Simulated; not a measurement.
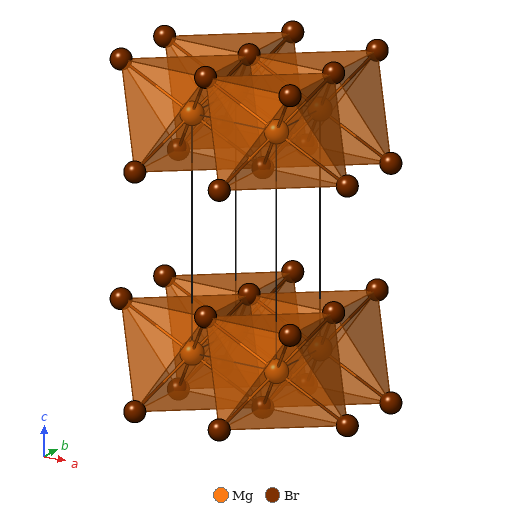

System: MgBr₂, space group P-3m1 (No. 164). The picture shows the cell.

Structure:
```yaml
crystal:
  lattice:
    - [3.88312, 0.00000, 0.00000]
    - [-1.94156, 3.36288, 0.00000]
    - [0.00000, 0.00000, 7.27253]
  atoms:
    - { symbol: Mg, position: [0.00000, 0.00000, 0.00000] }
    - { symbol: Br, position: [0.33333, 0.66667, 0.20723] }
    - { symbol: Br, position: [0.66667, 0.33333, 0.79277] }
```

Method: energy, stress and cell of a relaxed crystal along a series of strains, atoms and what the cell freedom names relaxed within the symmetry; stress is positive in compression; plane waves with PAW datasets, Γ-centred k mesh; energies extrapolated to zero smearing. Level: PBE, no spin polarisation.

- wave cutoff: 420 eV
- k mesh: 9×9×4
- occupations: Gaussian
- smearing width: 0.02 eV
- strain kind: stretch along c with a and b held
- cell freedom: cell held, only c stretched

Predict the energy change and stress zz against strain. The strain takes the values −3, −2, −1, 0, 1, 2, 3 %.

The energy change is 0.19 meV/atom at strain −3 % and 0.13 meV/atom at 3 %; the lowest computed point is at strain 0 % (0.00 meV/atom). The stress zz falls from 0.06 GPa at strain −3 % to −0.05 GPa at 3 %, and changes sign near 0 %.

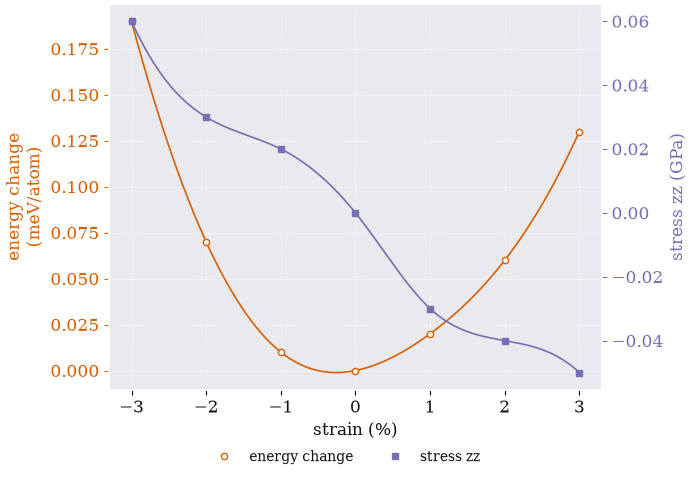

Keep in mind: odd k mesh can miss points on the zone edge; weakly bound, no dispersion correction.

Wall-clock times with 3 atoms in the input: PBE single point, 2.7 s; PBE relaxation (6 runs), 10 to 13 s each. They ran on one thread (processor not recorded). The times give a sense of scale, and aren't a controlled comparison. The program was a development build.
